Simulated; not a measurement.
# MnPt₃: constrained or rigid moments?

MnPt₃ (space group Pm3̄m, No. 221), with a = 3.900 Å. Both sets of couplings belong to the same ferromagnetic state, computed with PBEsol (a plane-wave cutoff of 420 eV and 10 × 10 × 10 k-points). One comes from small turns of the moments, whose directions were held while everything else could respond; the other from the magnetic force theorem: the moments turn rigidly by small angles and nothing else responds. Energies follow E = −Σ J(ij) e(i)·e(j) with each pair counted twice, so J > 0 favours parallel moments.

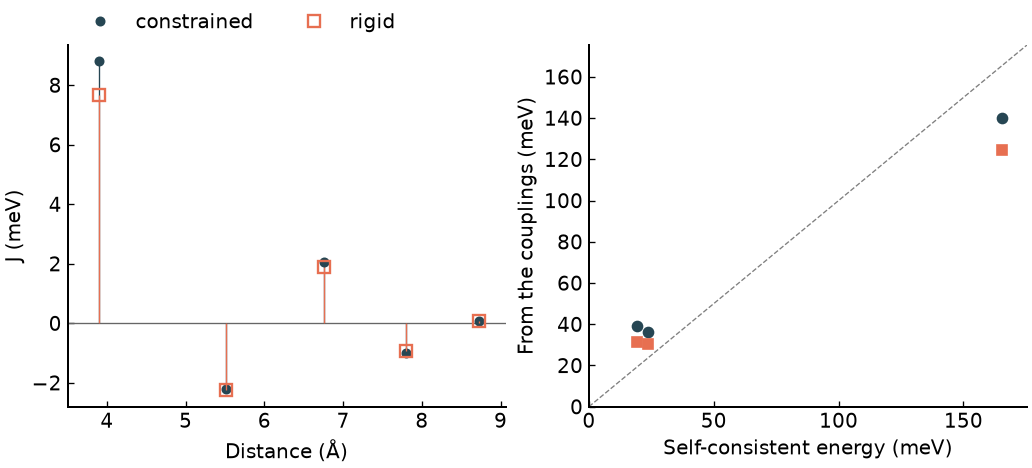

At 3.90 Å, where coupling is strongest, J is 8.80 meV with constrained and 7.65 meV with rigid moments. The second plot sets the energies of three other collinear orders, as the couplings predict them, against self-consistent runs (all per magnetic atom and from this state). The constrained set is off by 25.6 meV at most, the rigid one by 41.0 meV, and neither is better throughout. Rigid moments are the cheaper approximation; they can miss the size of a coupling and at times its sign. This is the order of the calculation; it isn't set against experiment here.

Wall times of the underlying runs (PBEsol, spin-polarised, MnPt3, cutoff 420 eV), all on 4 threads of Intel Xeon 6975P-C (Granite Rapids), shared host:

| run | atoms | k-mesh | runs | wall time |
| --- | --- | --- | --- | --- |
| SCF | 8 | 5×10×10 | 1 | 3 s |
| SCF | 8 | 10×5×10 | 1 | 7.4 s |
| SCF | 8 | 10×10×5 | 1 | 7 s |
| SCF, exchange couplings and bands, from a saved state | 4 | 10×10×10 | 2 | 10 to 81 s each |

Each time is that of one step. Some steps read the files of earlier runs, which need not all be listed here.
